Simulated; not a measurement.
# Sr3Sn13Ir4: relaxation and properties, part 3 of 3

This session takes Sr3Sn13Ir4 and sets out to relax cell and atoms and see whether it has a gap, which orbitals make up the states near it and how charge is shared.

DFT PBEsol, scalar-relativistic, plane waves, PAW.

## Step 4: Bands, states and charges

The input, input.yaml:

```yaml
crystal:
  lattice:
    - [9.7952206148, 0.0, 0.0]
    - [0.0, 9.7952206148, 0.0]
    - [0.0, 0.0, 9.7952206148]
  atoms:
    - { symbol: Sr, position: [0.0, 0.5, 0.25] }
    - { symbol: Sr, position: [0.5, 0.75, 0.0] }
    - { symbol: Sr, position: [0.25, 0.0, 0.5] }
    - { symbol: Sr, position: [0.0, 0.5, 0.75] }
    - { symbol: Sr, position: [0.5, 0.25, 0.0] }
    - { symbol: Sr, position: [0.75, 0.0, 0.5] }
    - { symbol: Sn, position: [0.0, 0.0, 0.0] }
    - { symbol: Sn, position: [0.5, 0.5, 0.5] }
    - { symbol: Sn, position: [0.1524487722, 0.6994414065, 0.0] }
    - { symbol: Sn, position: [0.3005585935, 0.0, 0.1524487722] }
    - { symbol: Sn, position: [0.0, 0.8475512278, 0.3005585935] }
    - { symbol: Sn, position: [0.8475512278, 0.3005585935, 0.0] }
    - { symbol: Sn, position: [0.6994414065, 0.0, 0.8475512278] }
    - { symbol: Sn, position: [0.0, 0.1524487722, 0.6994414065] }
    - { symbol: Sn, position: [0.1524487722, 0.3005585935, 0.0] }
    - { symbol: Sn, position: [0.3005585935, 0.0, 0.8475512278] }
    - { symbol: Sn, position: [0.8475512278, 0.6994414065, 0.0] }
    - { symbol: Sn, position: [0.6994414065, 0.0, 0.1524487722] }
    - { symbol: Sn, position: [0.0, 0.1524487722, 0.3005585935] }
    - { symbol: Sn, position: [0.0, 0.8475512278, 0.6994414065] }
    - { symbol: Sn, position: [0.6524487722, 0.5, 0.1994414065] }
    - { symbol: Sn, position: [0.8005585935, 0.6524487722, 0.5] }
    - { symbol: Sn, position: [0.5, 0.8005585935, 0.3475512278] }
    - { symbol: Sn, position: [0.3475512278, 0.5, 0.8005585935] }
    - { symbol: Sn, position: [0.1994414065, 0.3475512278, 0.5] }
    - { symbol: Sn, position: [0.5, 0.1994414065, 0.6524487722] }
    - { symbol: Sn, position: [0.6524487722, 0.5, 0.8005585935] }
    - { symbol: Sn, position: [0.8005585935, 0.3475512278, 0.5] }
    - { symbol: Sn, position: [0.3475512278, 0.5, 0.1994414065] }
    - { symbol: Sn, position: [0.1994414065, 0.6524487722, 0.5] }
    - { symbol: Sn, position: [0.5, 0.8005585935, 0.6524487722] }
    - { symbol: Sn, position: [0.5, 0.1994414065, 0.3475512278] }
    - { symbol: Ir, position: [0.25, 0.75, 0.25] }
    - { symbol: Ir, position: [0.75, 0.25, 0.75] }
    - { symbol: Ir, position: [0.25, 0.25, 0.75] }
    - { symbol: Ir, position: [0.75, 0.75, 0.25] }
    - { symbol: Ir, position: [0.75, 0.25, 0.25] }
    - { symbol: Ir, position: [0.25, 0.75, 0.75] }
    - { symbol: Ir, position: [0.75, 0.75, 0.75] }
    - { symbol: Ir, position: [0.25, 0.25, 0.25] }
basis:
  ecutwfc: 420
kpoints:
  mp_grid: { grid: [4, 4, 4] }
  band_path:
    path:
      - [[0.0, 0.0, 0.0], [0.0, 0.5, 0.0], [0.5, 0.5, 0.0], [0.0, 0.0, 0.0], [0.5, 0.5, 0.5], [0.0, 0.5, 0.0]]
      - [[0.5, 0.5, 0.5], [0.5, 0.5, 0.0]]
    npoints: 10
hamiltonian:
  xc: pbesol
scf:
  occupations: { method: gaussian, width: 0.1 }
  n_extra_bands: 100
output:
  forces: true
  stress: true
  eigenvalues: true
  populations: true
  dos: { projected: true, de: 0.02, nscf_kmesh: { grid: [6, 6, 6] } }
  bader: false
  write_density: true
  write_potential: true
  elf: true
  volumetric_format: npy
```

Launch:

```console
dft run input.yaml --threads 8 --pin off --max-ram 22528MiB --backend cpu --events-out ev --progress --plain --runs-dir out
```

The program printed:

```text
Warning: RAYON_NUM_THREADS=8 ignored (pool sized by the plan → 8); use --threads N
scf.n_extra_bands = 100 over 280 filled bands (N_el = 560.0): the run solves 380 bands
Engine: dft, x86_64-unknown-linux-gnu
Pseudopotentials: kind: paw
Pseudopotential: Sr, paw, valence charge 10, recommended cutoff 420 eV (normal), Sr.paw
Pseudopotential: Sn, paw, valence charge 14, recommended cutoff 420 eV (normal), Sn.paw
Pseudopotential: Ir, paw, valence charge 17, recommended cutoff 420 eV (normal), Ir.paw
Functional definition: PBEsol
  exchange = pbesol_x
  correlation = pbesol_c
Crystal: 40 atoms, lattice volume = 939.816 Å³
Basis set: ecut = 420 eV, 18325 PW (Γ), exchange–correlation on 144×144×144 points (8 copies of the dense FFT grid, shifted against one another)
Bands: 380, of which v1, the nominal top of the filled ones, is band 280 counted from 1 (279 counted from 0)
Symmetry: 48 space group operations
Space group: Pm-3n (ITA 223), of the structure as read, at distance tolerance 9.8e-5 Å
k-points: 10 of 64
Non-local potential: Sr, projectors of the file, l = 0: 3, l = 1: 2, l = 2: 2
Non-local potential: Sn, projectors of the file, l = 0: 2, l = 1: 2, l = 2: 2, l = 3: 2
Non-local potential: Ir, projectors of the file, l = 0: 3, l = 1: 2, l = 2: 2, l = 3: 1
PAW form: soft (Blöchl's): semilocal exchange-correlation on the pseudo side does not see the compensation charge
PAW frozen core: Sr, regenerated for the run's functional, and the local potential with it (the file was generated under x = pbe(κ = 0.804, μ = 0.2195149727645171), c = pbe(β = 0.06672455060314922))
PAW frozen core: Sn, regenerated for the run's functional, and the local potential with it (the file was generated under x = pbe(κ = 0.804, μ = 0.2195149727645171), c = pbe(β = 0.06672455060314922))
PAW frozen core: Ir, regenerated for the run's functional, and the local potential with it (the file was generated under x = pbe(κ = 0.804, μ = 0.2195149727645171), c = pbe(β = 0.06672455060314922))
PAW one-centre angular grid: Sr, 110 points (default); XC on 64 Gauss nodes
PAW one-centre angular grid: Sn, 590 points (default); XC on 64 Gauss nodes
PAW one-centre angular grid: Ir, 590 points (default); XC on 64 Gauss nodes
Initial density: superposition of atomic densities (neutral atoms: chi_scale 0, normalization atom), corrected by the library's trained network
Initial wavefunctions: pseudopotential atomic-orbital guess
Functional: x = pbesol(κ = 0.804, μ = 0.12345679012345678), c = pbesol(β = 0.046)
SCF iter   1: F=—  HF=-270059.203893 eV  |F-HF|=—  |Δ(HF+E_count)|=         —  Δρ=4.05e-3  dr2=2.19e-1  ethr=1.77e-3  ⟨swp⟩=6.9  Hψ=17172  notcnv=0  defer=472
preconditioner: auto → Kerker (q_TF=auto, 2.503 Å⁻¹)  [metal: Δε(μ)=0.003 eV  Ē_g=18.657 eV  σ=0.100 eV  W_gap=0.02  n_scr=250 (ndim 8)  ℏωp=26.6 eV  f_vac=0.000  D(μ)=19.55/eV (n_scr^D=122)]
SCF iter   2: F=—  HF=-270059.180753 eV  |F-HF|=—  |Δ(HF+E_count)|=   2.31e-2  Δρ=2.22e-3  dr2=1.10e-1  ethr=3.91e-5  ⟨swp⟩=2.1  Hψ=5051  notcnv=0  defer=564
SCF iter   3: F=—  HF=-270059.159028 eV  |F-HF|=—  |Δ(HF+E_count)|=   2.17e-2  Δρ=5.94e-4  dr2=1.53e-2  ethr=1.96e-5  ⟨swp⟩=2.0  Hψ=3661  notcnv=0  defer=564
SCF iter   4: F=—  HF=-270059.155657 eV  |F-HF|=—  |Δ(HF+E_count)|=   3.37e-3  Δρ=1.83e-4  dr2=6.60e-4  ethr=2.73e-6  ⟨swp⟩=2.0  Hψ=3817  notcnv=0  defer=564
SCF iter   5: F=—  HF=-270059.155492 eV  |F-HF|=—  |Δ(HF+E_count)|=   1.65e-4  Δρ=5.50e-5  dr2=6.92e-5  ethr=1.18e-7  ⟨swp⟩=2.0  Hψ=4046  notcnv=0  defer=564
SCF iter   6: F=—  HF=-270059.156268 eV  |F-HF|=—  |Δ(HF+E_count)|=   7.75e-4  Δρ=1.60e-5  dr2=4.76e-6  ethr=1.24e-8  ⟨swp⟩=2.0  Hψ=4157  notcnv=0  defer=570
SCF iter   7: F=—  HF=-270059.156267 eV  |F-HF|=—  |Δ(HF+E_count)|=   1.11e-6  Δρ=5.03e-6  dr2=4.20e-7  ethr=8.51e-10  ⟨swp⟩=2.0  Hψ=5403  notcnv=0  defer=570
SCF iter   8: F=-270059.156266 eV  HF=-270059.156266 eV  |F-HF|=1.00e-8  |Δ(HF+E_count)|=   1.29e-7  Δρ=1.43e-6  dr2=2.46e-8  ethr=1.79e-11  ⟨swp⟩=17.4  Hψ=32888  notcnv=0
SCF 1 converged in 8 iterations: F = -270059.156266 eV  dr2 = 2.46e-8
NSCF: frozen V_eff on 62 k-points
NSCF: frozen V_eff on 20 k-points
SCF converged after 8 iterations
Free energy (F): -270059.156266 eV
Harris-Foulkes:  -270059.156266 eV  (|F-HF|=1.00e-8)
Internal energy: -270059.054896 eV  (E = F + TS)
E sigma→0 (E₀):  -270059.105581 eV
Entropy (-TS):   -0.101370 eV (-2.534 meV/atom)
Fermi energy:    13.000467 eV
--- Per-component energies (eV) ---
  E_band       = -3834.945759
  E_kinetic    = 11375.219809
  E_local      = -40600.627374  (includes V_loc(G=0)·N_el)
  E_nonlocal   = 1043.271861
  E_hartree    = 20830.712780
  E_xc         = -13037.025481
  E_vxc        = -5909.328315  (∫ρ·V_xc dr)
  E_paw        = -194305.358922  (= ΣΔE_a)
  E_vpaw       = -11404.903028  (= ΣTr[D̂ρ^β])
  E_aug_tail   = 0.000515  (compensation charges beyond the density's cutoff)
  E_ewald      = -55375.582279
  E_core_change = 10.334197  (= ΣΔE_core)
  E_smearing   = -0.101370  (= −TS)
  E_closure    = -0.000000  (closes the sum)
  Σ components = -270059.156266   (vs F -270059.156266, Δ=0.00e0)
--- Forces (eV/Å), atoms counted from 1 ---
  atom   1  Sr     0.00000000     0.00000000     0.00000000
  atom   2  Sr     0.00000000    -0.00000000     0.00000000
  atom   3  Sr     0.00000000    -0.00000000     0.00000000
  atom   4  Sr     0.00000000     0.00000000     0.00000000
  atom   5  Sr    -0.00000000     0.00000000     0.00000000
  atom   6  Sr     0.00000000     0.00000000     0.00000000
  atom   7  Sn     0.00000000     0.00000000     0.00000000
  atom   8  Sn     0.00000000    -0.00000000     0.00000000
  atom   9  Sn    -0.00028236    -0.00070035     0.00000000
  atom  10  Sn     0.00070035     0.00000000    -0.00028236
  atom  11  Sn     0.00000000     0.00028236     0.00070035
  atom  12  Sn     0.00028236     0.00070035     0.00000000
  atom  13  Sn    -0.00070035     0.00000000     0.00028236
  atom  14  Sn     0.00000000    -0.00028236    -0.00070035
  atom  15  Sn    -0.00028236     0.00070035     0.00000000
  atom  16  Sn     0.00070035     0.00000000     0.00028236
  atom  17  Sn     0.00028236    -0.00070035     0.00000000
  atom  18  Sn    -0.00070035     0.00000000    -0.00028236
  atom  19  Sn     0.00000000    -0.00028236     0.00070035
  atom  20  Sn    -0.00000000     0.00028236    -0.00070035
  atom  21  Sn    -0.00028236     0.00000000    -0.00070035
  atom  22  Sn     0.00070035    -0.00028236    -0.00000000
  atom  23  Sn    -0.00000000     0.00070035     0.00028236
  atom  24  Sn     0.00028236     0.00000000     0.00070035
  atom  25  Sn    -0.00070035     0.00028236     0.00000000
  atom  26  Sn    -0.00000000    -0.00070035    -0.00028236
  atom  27  Sn    -0.00028236    -0.00000000     0.00070035
  atom  28  Sn     0.00070035     0.00028236     0.00000000
  atom  29  Sn     0.00028236     0.00000000    -0.00070035
  atom  30  Sn    -0.00070035    -0.00028236    -0.00000000
  atom  31  Sn     0.00000000     0.00070035    -0.00028236
  atom  32  Sn    -0.00000000    -0.00070035     0.00028236
  atom  33  Ir     0.00000000     0.00000000     0.00000000
  atom  34  Ir    -0.00000000     0.00000000    -0.00000000
  atom  35  Ir     0.00000000    -0.00000000     0.00000000
  atom  36  Ir     0.00000000     0.00000000     0.00000000
  atom  37  Ir    -0.00000000    -0.00000000     0.00000000
  atom  38  Ir     0.00000000     0.00000000    -0.00000000
  atom  39  Ir     0.00000000     0.00000000     0.00000000
  atom  40  Ir     0.00000000     0.00000000    -0.00000000
  max |Σ_I F_I| component: 1.64e-17 eV/Å
--- Stress (GPa, compression-positive) ---
        0.011034       0.000000       0.000000
       -0.000000       0.011034       0.000000
        0.000000       0.000000       0.011034
  P = ⅓ Tr σ = 0.0110 GPa (0.110 kbar)
--- Band table (eV; the first three rows and the last of 10) ---
  k-point 0: bands = ["-78.7388", "-78.7388", "-78.7388", "-78.7388", "-78.7388", "-78.7388", "-78.7388", "-78.7388", "-35.7221", "-35.7218", "-35.7218", "-35.7218", "-35.7214", "-35.7214", "-35.7214", "-35.7211", "-35.5965", "-35.5965", "-35.5963", "-35.5963", "-35.5963", "-35.5962", "-35.5962", "-35.5962", "-35.5960", "-35.5960", "-35.5960", "-35.5959", "-35.5959", "-35.5959", "-35.5956", "-35.5956", "-21.9800", "-21.9796", "-21.9796", "-21.9788", "-21.9788", "-21.9788", "-8.4214", "-8.4214", "-8.3969", "-8.3933", "-8.3933", "-8.3933", "-8.3855", "-8.3855", "-8.3806", "-8.3806", "-8.3806", "-8.3714", "-8.3714", "-8.3714", "-8.3579", "-8.3579", "-8.3579", "-8.3562", "-8.3556", "-8.3556", "-8.3508", "-8.3508", "-8.3508", "-8.3452", "-8.3452", "-8.3452", "-8.3346", "-8.3346", "-8.3346", "-8.3146", "-8.3134", "-8.3134", "-8.3134", "-8.3054", "-8.3054", "-8.3054", "-8.2977", "-8.2689", "-8.2689", "-8.2689", "-8.2648", "-8.2648", "-8.2642", "-8.2642", "-8.2642", "-8.2618", "-8.2618", "-8.2618", "-8.2589", "-8.2589", "-8.2589", "-8.2527", "-8.2527", "-8.2499", "-8.2499", "-8.2499", "-8.2440", "-8.2440", "-8.2439", "-8.2439", "-8.2439", "-8.2339", "-8.2339", "-8.2339", "-8.2298", "-8.2298", "-8.2298", "-8.2276", "-8.2254", "-8.2254", "-8.2254", "-8.2230", "-8.2230", "-8.2230", "-8.2227", "-8.2227", "-8.2227", "-8.2227", "-8.2227", "-8.2227", "-8.2223", "-8.2126", "-8.2126", "-8.2095", "-8.2095", "-8.2095", "-8.2012", "-8.2012", "-8.2012", "-8.1977", "-8.1977", "-8.1977", "-8.1977", "-8.1977", "-8.1932", "-8.1932", "-8.1903", "-8.1903", "-8.1903", "-8.1850", "-8.1850", "-8.1850", "-8.1849", "-8.1695", "-8.1664", "-8.1664", "-8.1664", "-8.1650", "-8.1650", "-8.1650", "-8.1631", "-8.1631", "-8.1514", "-8.1514", "-8.1514", "-8.1285", "-8.1285", "-8.1285", "-8.1254", "-8.1254", "-8.1186", "-8.1186", "-8.1186", "-8.1124", "-8.1085", "-8.1085", "-8.1085", "-8.1058", "-8.1058", "-8.1058", "-4.1937", "-4.1937", "-4.1818", "-4.1289", "-4.1289", "-4.1289", "-4.1236", "-4.1236", "-4.1236", "-4.1021", "-4.1021", "-4.1021", "-4.0961", "-4.0961", "-4.0961", "-4.0897", "-4.0897", "-4.0897", "2.0376", "3.1924", "3.5896", "3.5896", "3.5896", "4.2311", "4.2311", "4.6523", "4.6523", "4.6523", "5.2202", "5.2202", "5.2202", "5.2839", "5.2839", "5.2839", "5.4159", "5.4159", "5.5283", "6.4926", "6.4926", "6.4926", "6.9728", "6.9728", "6.9728", "7.2587", "7.5655", "8.4058", "8.4058", "8.4058", "8.4640", "8.4640", "9.1732", "9.1732", "9.1732", "9.1974", "9.1974", "9.1974", "9.3156", "9.3156", "9.3156", "9.5009", "9.5009", "9.5009", "9.5700", "9.5700", "9.5700", "9.6066", "9.6984", "9.6984", "10.0163", "10.0163", "10.0163", "10.2665", "10.2665", "10.2665", "10.2840", "10.2840", "10.2840", "10.2978", "10.2978", "10.2978", "10.3022", "10.3483", "10.3483", "10.5806", "10.6152", "10.6152", "11.2520", "11.2665", "11.2665", "11.2665", "11.2745", "11.2745", "11.3841", "11.3841", "11.3841", "11.6169", "11.6169", "11.7989", "11.7989", "11.7989", "11.9495", "11.9495", "11.9495", "12.3345", "12.3345", "12.3345", "12.4216", "12.4216", "12.4216", "12.4620", "12.4620", "12.4909", "12.6195", "12.6769", "12.6769", "12.6769", "13.3539", "13.3539", "14.2271", "14.2271", "14.2271", "14.7074", "14.7074", "14.7074", "14.9615", "14.9615", "14.9615", "14.9876", "14.9876", "14.9876", "15.2863", "15.2863", "15.3585", "15.4325", "15.4325", "15.4325", "15.8024", "15.8024", "15.8024", "15.9112", "15.9112", "15.9112", "16.1853", "16.1853", "16.1853", "16.3822", "16.3822", "16.3822", "16.4410", "17.0494", "17.0494", "17.0494", "17.1393", "17.1393", "17.2208", "17.2208", "17.2208", "17.4580", "17.7326", "17.7326", "17.7326", "17.8828", "17.8828", "17.8828", "18.1293", "18.1293", "18.1299", "18.1299", "18.1299", "18.2095", "18.2095", "18.2095", "18.2725", "18.2725", "18.2725", "18.2902", "18.2902", "18.2902", "18.3260", "18.6432", "18.6432", "18.7736", "18.8347", "18.8347", "18.8953", "18.8953", "18.8953", "19.1160", "19.1160", "19.1160", "19.1357", "19.1357", "19.1357", "19.3761", "19.3761", "19.3761", "20.1334", "20.4364", "20.4364", "20.4364", "20.4770", "20.4770", "20.4770", "20.4829", "20.4829", "20.4829", "20.6822", "20.8211", "20.8211", "21.2089", "21.2089", "21.3517"]
[... 3 lines left out ...]
--- Löwdin populations: 40 sites ---
  site symbol       q [e]
     0     Sr      8.3352
     1     Sr      8.3352
     2     Sr      8.3352
     3     Sr      8.3352
     4     Sr      8.3352
     5     Sr      8.3352
     6     Sn     13.9630
     7     Sn     13.9630
     8     Sn     14.2750
     9     Sn     14.2750
    10     Sn     14.2750
    11     Sn     14.2750
    12     Sn     14.2750
    13     Sn     14.2750
    14     Sn     14.2750
    15     Sn     14.2750
    16     Sn     14.2750
    17     Sn     14.2750
    18     Sn     14.2750
    19     Sn     14.2750
    20     Sn     14.2750
    21     Sn     14.2750
    22     Sn     14.2750
    23     Sn     14.2750
    24     Sn     14.2750
    25     Sn     14.2750
    26     Sn     14.2750
    27     Sn     14.2750
    28     Sn     14.2750
    29     Sn     14.2750
    30     Sn     14.2750
    31     Sn     14.2750
    32     Ir     16.9236
    33     Ir     16.9236
    34     Ir     16.9236
    35     Ir     16.9236
    36     Ir     16.9236
    37     Ir     16.9236
    38     Ir     16.9236
    39     Ir     16.9236
  spilling = 0.007273 (of n_electrons = 560.000000)
```

Wall time 9.5 min (8 threads of Intel Xeon at 2.50GHz (Skylake/Cascade Lake), shared host); peak memory 19 GiB.

By site:

```
atom  Löwdin electrons
 Sr1              8.34
 Sr2              8.34
 Sr3              8.34
 Sr4              8.34
 Sr5              8.34
 Sr6              8.34
 Sn7             13.96
 Sn8             13.96
 Sn9             14.28
Sn10             14.28
Sn11             14.28
Sn12             14.28
Sn13             14.28
Sn14             14.28
Sn15             14.28
Sn16             14.28
Sn17             14.28
Sn18             14.28
Sn19             14.28
Sn20             14.28
Sn21             14.28
Sn22             14.28
Sn23             14.28
Sn24             14.28
Sn25             14.28
Sn26             14.28
Sn27             14.28
Sn28             14.28
Sn29             14.28
Sn30             14.28
Sn31             14.28
Sn32             14.28
Ir33             16.92
Ir34             16.92
Ir35             16.92
Ir36             16.92
Ir37             16.92
Ir38             16.92
Ir39             16.92
Ir40             16.92
```

The Löwdin counts miss 4.07 of the 560 electrons, which the atomic orbitals do not span, so they are no charges.

From bands.tsv, the levels nearest the Fermi level at the path's corners, in eV from the Fermi level:

```tsv
point	band 277	band 278	band 279	band 280	band 281	band 282	band 283	band 284
Γ	-0.58	-0.54	-0.54	-0.51	-0.38	-0.32	-0.32	-0.32
X	-0.60	-0.60	-0.16	-0.16	0.12	0.12	0.39	0.39
M	-0.36	-0.36	-0.01	0.07	0.10	0.16	0.16	0.60
Γ	-0.58	-0.54	-0.54	-0.51	-0.38	-0.32	-0.32	-0.32
R	-0.13	-0.13	0.29	0.29	0.29	0.29	0.29	0.29
X	-0.60	-0.60	-0.16	-0.16	0.12	0.12	0.39	0.39
R	-0.13	-0.13	0.29	0.29	0.29	0.29	0.29	0.29
M	-0.36	-0.36	-0.01	0.07	0.10	0.16	0.16	0.60
```

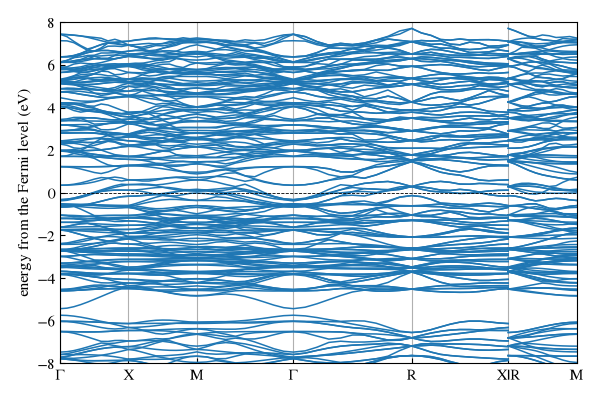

Bands along the path. Deeper bands lie below the window drawn.

States per cell in windows of 1 eV, from dos.tsv and pdos.tsv (zero at the Fermi level):

```csv
from,to,total,Sn 5s,Sn 5p,Ir 5d
-8,-7,14.12,8.87,3.05,1.16
-7,-6,15.10,10.18,2.28,1.96
-6,-5,1.06,0.70,0.17,0.13
-5,-4,19.03,1.32,10.34,5.38
-4,-3,34.38,1.43,12.93,18.56
-3,-2,32.07,1.15,8.97,20.48
-2,-1,31.77,2.02,13.47,14.20
-1,0,18.63,1.61,11.77,3.68
0,1,13.03,1.50,8.04,1.98
1,2,19.77,3.02,10.25,3.59
2,3,28.14,2.67,15.36,2.91
3,4,24.69,1.02,12.18,1.33
4,5,23.57,0.92,8.85,0.83
5,6,31.71,0.75,8.51,0.71
```

A further 394 or so states lie below the table's range.

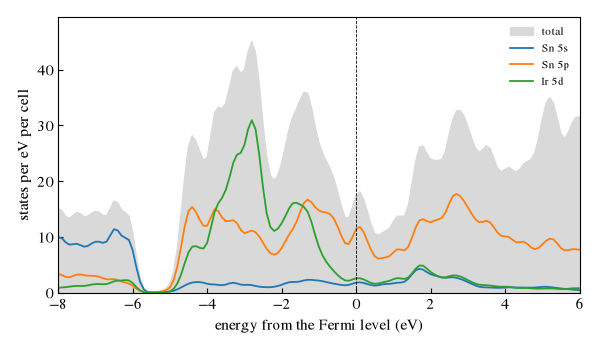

Total and projected density of states, smoothed over about 0.40 eV.

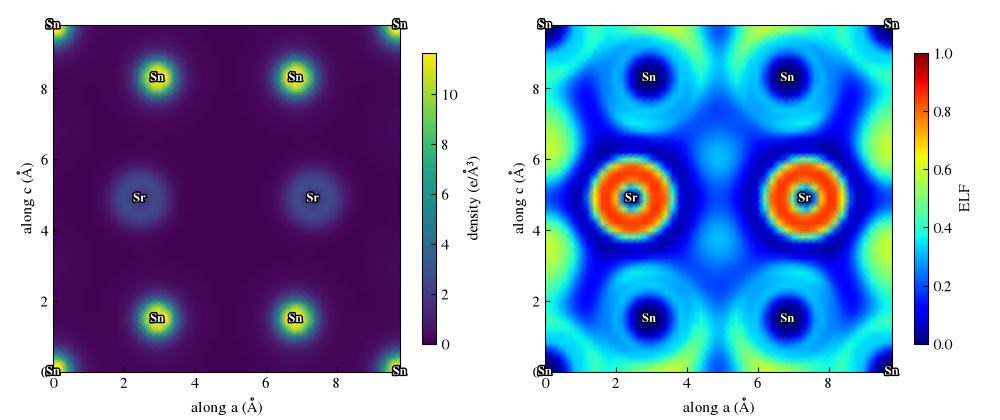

Density (left) and ELF (right) in a lattice plane of the grid's cell (edges 9.80 and 9.80 Å, at 0.000 of the third edge), which holds Sr and Sn. Only atoms in the plane are labelled; the density scale stops at 11.65 e/Å³. Both are smooth fields of the valence electrons: close to the nuclei they are not physical.

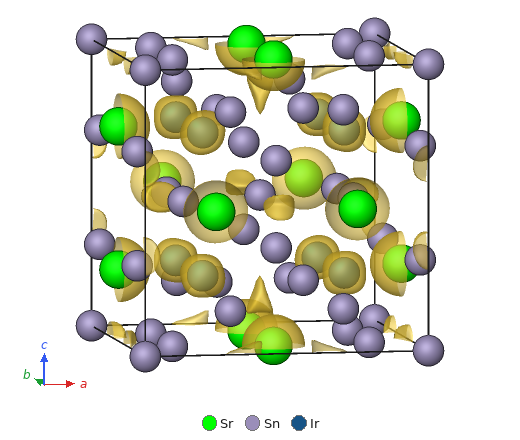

Surface of ELF = 0.52, drawn in one cell.

The highest ELF values outside the cores: 0.59 on the Sn–Sn line, 1.6 Å from Sn; 0.58 between the atoms, 1.5 Å from Sn.

## Step 5: Results

The summary covers parts 1 to 3. Changes of volume or cell count from the first structure of part 1.

```
                                                               quantity                                                                      value
                                                           relaxed cell  a = 9.795 Å, b = 9.795 Å, c = 9.795 Å, α = 90.00°, β = 90.00°, γ = 90.00°
                                                   space group (0.01 Å)                                                            Pm-3n (No. 223)
                                                                 volume                                                              23.50 Å³/atom
formation energy (elements from runs with the same settings, not shown)                                                              -0.48 eV/atom
                                                                    gap                                                               none (metal)
                                              states at the Fermi level                                                      18.02 per eV per cell
```

The cell shrank by 2.6 % in volume on relaxing. A measured lattice constant a of Sr3Sn13Ir4 is 9.7968 Å (quoted in “Electronic and atomic structures of the Sr3Ir4Sn13 single crystal: A possible charge density wave material”, 2017, pmc:5247704); the calculated 9.795 Å misses it by 0.0 %. That is the cell relaxed with PBEsol, without thermal expansion or zero-point motion. It comes out metallic. Of the projected weight within 0.25 eV of the Fermi level, the largest part is Sn 5p (70 %) and Ir 5d (16 %). These runs have no spin-orbit coupling; with Ir it would split and shift bands.
